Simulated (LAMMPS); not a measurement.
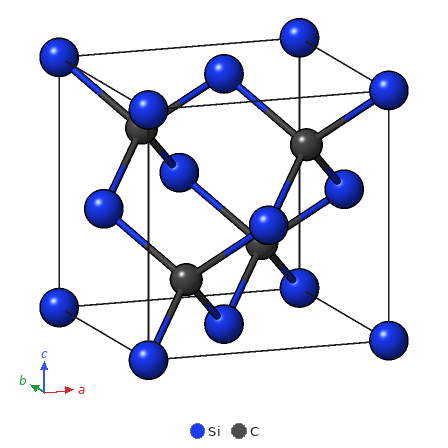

System: SiC, space group F-43m (No. 216). The picture shows the conventional cell.

Input of the run:
```
units metal
atom_style atomic
boundary p p p
atom_modify map array
read_data data.SiC
pair_style meam
pair_coeff * * library.meam Si C SiC.meam Si C
neighbor 2.0 bin
neigh_modify every 1 delay 0 check yes one 10000 page 200000
thermo_style custom step temp pe ke etotal press pxx pyy pzz pyz pxz pxy lx ly lz xy xz yz fmax
thermo_modify norm no format float %.10g
thermo 1
dump d all custom 1 dump.txt id type xsu ysu zsu fx fy fz
dump_modify d sort id format float %.9g
run 0
undump d
thermo 0
thermo_style custom step pe press vol pxx pyy pzz pyz pxz pxy fmax
thermo_modify norm no format float %.10g
change_box all x scale 0.979586108716 y scale 0.979586108716 z scale 0.979586108716 xy final $(xy*0.979586108716) xz final $(xz*0.979586108716) yz final $(yz*0.979586108716) remap units box
run 0
print "eos $(vol/atoms:%.8f) $(pe/atoms:%.9f) $(press:%.4f)"
change_box all x scale 1.007042485551 y scale 1.007042485551 z scale 1.007042485551 xy final $(xy*1.007042485551) xz final $(xz*1.007042485551) yz final $(yz*1.007042485551) remap units box
run 0
print "eos $(vol/atoms:%.8f) $(pe/atoms:%.9f) $(press:%.4f)"
change_box all x scale 1.006896769663 y scale 1.006896769663 z scale 1.006896769663 xy final $(xy*1.006896769663) xz final $(xz*1.006896769663) yz final $(yz*1.006896769663) remap units box
run 0
print "eos $(vol/atoms:%.8f) $(pe/atoms:%.9f) $(press:%.4f)"
change_box all x scale 1.006756961724 y scale 1.006756961724 z scale 1.006756961724 xy final $(xy*1.006756961724) xz final $(xz*1.006756961724) yz final $(yz*1.006756961724) remap units box
run 0
print "eos $(vol/atoms:%.8f) $(pe/atoms:%.9f) $(press:%.4f)"
change_box all x scale 1.006622709560 y scale 1.006622709560 z scale 1.006622709560 xy final $(xy*1.006622709560) xz final $(xz*1.006622709560) yz final $(yz*1.006622709560) remap units box
run 0
print "eos $(vol/atoms:%.8f) $(pe/atoms:%.9f) $(press:%.4f)"
change_box all x scale 1.006493688448 y scale 1.006493688448 z scale 1.006493688448 xy final $(xy*1.006493688448) xz final $(xz*1.006493688448) yz final $(yz*1.006493688448) remap units box
run 0
print "eos $(vol/atoms:%.8f) $(pe/atoms:%.9f) $(press:%.4f)"
change_box all x scale 1.006369598483 y scale 1.006369598483 z scale 1.006369598483 xy final $(xy*1.006369598483) xz final $(xz*1.006369598483) yz final $(yz*1.006369598483) remap units box
run 0
print "eos $(vol/atoms:%.8f) $(pe/atoms:%.9f) $(press:%.4f)"
```

Command:
```bash
lmp -in in.lammps -log none -nocite
```

How it was computed, with LAMMPS 22 Jul 2025 update 4: interatomic potential or force field; energies at scaled volumes of the given cell, shape and fractions fixed unless a setting frees them, counted from the fit's minimum, third-order Birch-Murnaghan fit.

- method: MEAM
- potentials: SiC.meam

What does the calculation give for the energy and pressure against volume? The volume takes the values 9.73, 9.93, 10.14, 10.35, 10.55, 10.76, 10.97 Å³/atom.

A third-order Birch–Murnaghan fit gives V0 = 10.36 Å³/atom, B0 = 211 GPa and B′ = 3.9. The energy is 28.22 meV/atom at volume 9.73 Å³/atom and 21.45 meV/atom at 10.97 Å³/atom; the lowest computed point is at volume 10.35 Å³/atom (0.01 meV/atom), and no other minimum shows. The pressure falls from 15.04 GPa at volume 9.73 Å³/atom to −10.77 GPa at 10.97 Å³/atom, and changes sign near 10.36 Å³/atom.

```
volume (Å³/atom)  energy (meV/atom)  pressure (GPa)
            9.73              28.22           15.04
            9.93              12.35            9.62
           10.14               3.16            4.70
           10.35               0.01            0.25
           10.55               2.34           -3.79
           10.76               9.65           -7.46
           10.97              21.45          -10.77
```

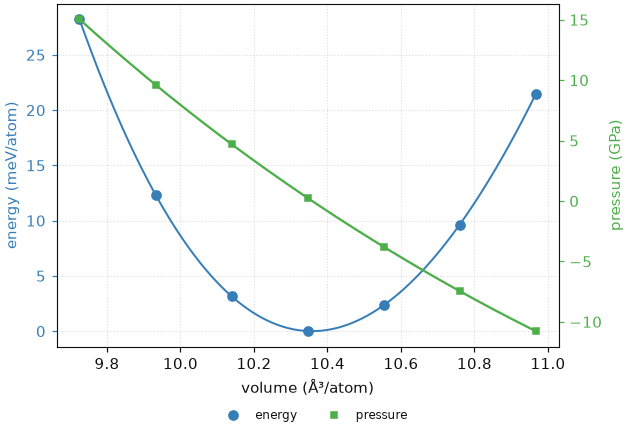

The LAMMPS run behind this took 0.09 s of wall time on one thread of Arm Neoverse V1. The host was shared with other jobs.
